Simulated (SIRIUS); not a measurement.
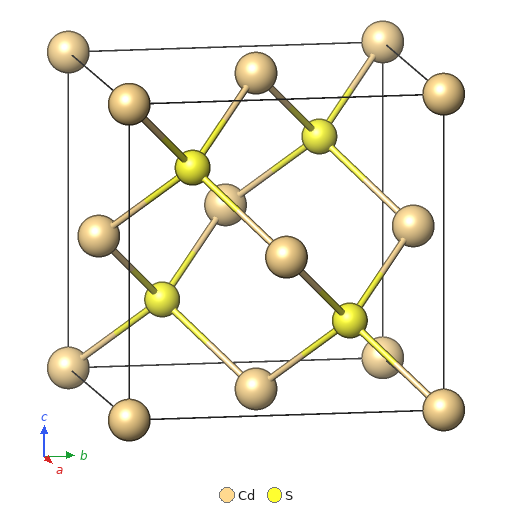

System: CdS, space group F-43m (No. 216). The picture shows the conventional cell.

Structure:
```
CELL_PARAMETERS angstrom
0.00000 2.91650 2.91650
2.91650 0.00000 2.91650
2.91650 2.91650 0.00000
ATOMIC_POSITIONS crystal
Cd 0.00000 0.00000 0.00000
S 0.75000 0.75000 0.75000
```

Calculation (SIRIUS 7.12.0): all-electron LAPW DFT, no spin polarisation; energies at scaled volumes of the given cell, shape and fractions fixed, counted from the fit's minimum, third-order Birch-Murnaghan fit. Level: PBE.

- k mesh: 8×8×8
- occupations: Fermi–Dirac
- smearing width: 0.05 eV
- potentials: all electron FP LAPW
- program settings: basis apw+lo standard, gk cutoff 3.58 1/bohr, pw cutoff 20 1/bohr

Describe the result: the energy against volume. The volume takes the values 23.32, 23.82, 24.31, 24.81, 25.30, 25.80, 26.30 Å³/atom.

A third-order Birch–Murnaghan fit gives V0 = 26.00 Å³/atom, B0 = 53.4 GPa and B′ = 4.8. The energy is 57.06 meV/atom at volume 23.32 Å³/atom and 0.49 meV/atom at 26.30 Å³/atom; the lowest computed point is at volume 25.80 Å³/atom (0.38 meV/atom), and no other minimum shows.

```tsv
volume (Å³/atom)	energy (meV/atom)
23.32	57.06
23.82	36.41
24.31	20.98
24.81	9.94
25.30	3.27
25.80	0.38
26.30	0.49
```

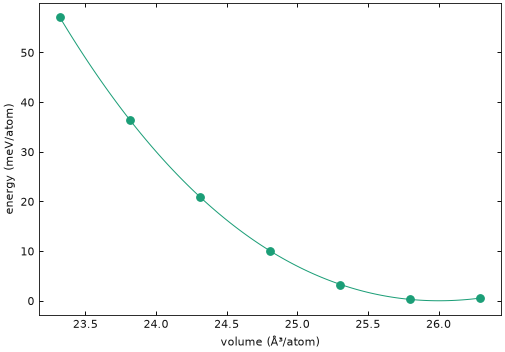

Run time: the PBE equation of state behind this (2 atoms in its input) needed 5.4 min of wall time on one thread of Arm Neoverse V2. The host was shared with other jobs.
